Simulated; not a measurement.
# Resistivity of LuH₂ from phonon scattering

LuH₂ (space group Fm3̄m, No. 225); a = 4.958 Å. Computed with PBEsol: phonons by linear response on 3 × 3 × 3 wavevectors and couplings interpolated to a 16 × 16 × 16 mesh, at the computed lattice constants.

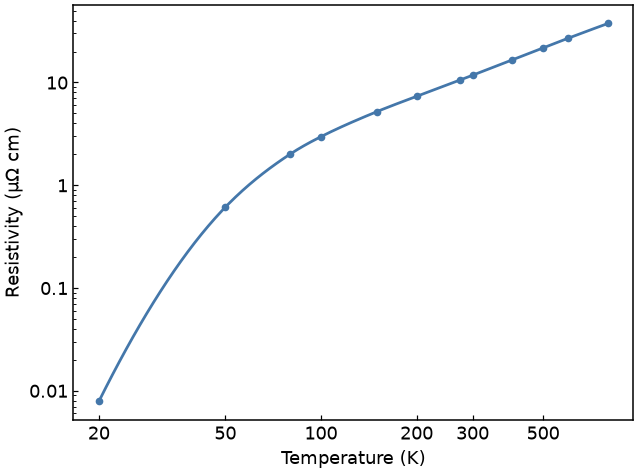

At 300 K scattering by phonons gives 11.8 μΩ cm. Between 20 and 50 K the resistivity rises as T to the power 4.7: fewer phonons are excited, and those that are scatter electrons through small angles. Impurities, defects and surfaces, which add to the resistivity of a real sample, are left out.

Measured cost: 2.6 min on 4 threads of Arm Neoverse V1, shared host (DFPT phonons and electron-phonon coupling, PBEsol, LuH2, 3 atoms, k-mesh 9×9×9, cutoff 420 eV, q-mesh 3×3×3, dense mesh 16×16×16).
